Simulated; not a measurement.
# How KTaO₃ refracts light

KTaO₃ in the cubic space group Pm3̄m, with a = 3.988 Å. The run used PBEsol and spin–orbit coupling, for independent particles, on a mesh of 8 × 8 × 8 k-points with the bands interpolated in between, with Gaussian lines of 0.17 eV full width. The curves follow from the dielectric function.

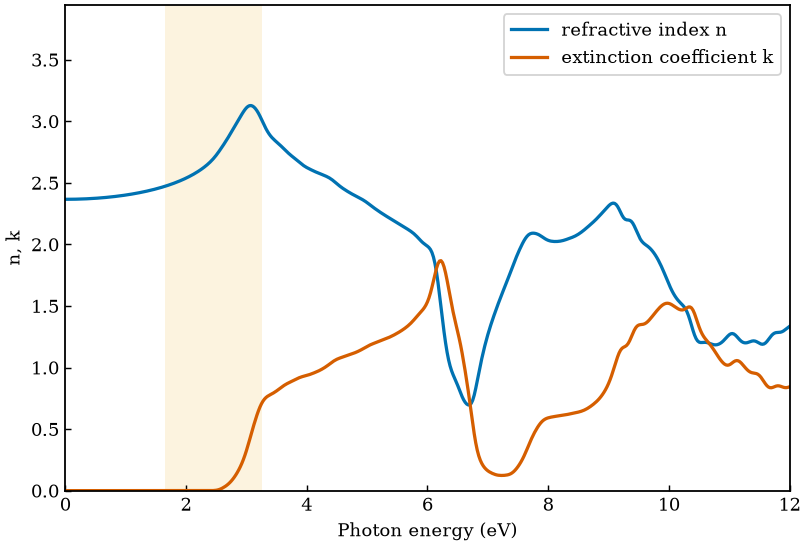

Far below the gap n is 2.37, and at 2 eV it has grown to 2.54. The smallest vertical gap is 2.57 eV. n is largest at 3.1 eV, with 3.13. k, which sets how fast the wave dies away, is largest at 6.2 eV (1.87). Visible light is shaded.

The attraction between electron and hole is left out; it would move strength to lower energies. Local fields are left out too. The smallest gap of all, 2.00 eV, is indirect; the weak absorption that sets in there needs phonons and is missing here. PBEsol as a rule gives too small gaps, so direct absorption probably starts at a higher energy in the real crystal.

Unless a measurement is named, the values are calculated.

Run time: 89 s on 4 threads of Arm Neoverse V2, shared host (SCF, optical response and bands, PBEsol, spin-orbit, KTaO3, 5 atoms, k-mesh 6×6×6, cutoff 420 eV, dense mesh 8×8×8).
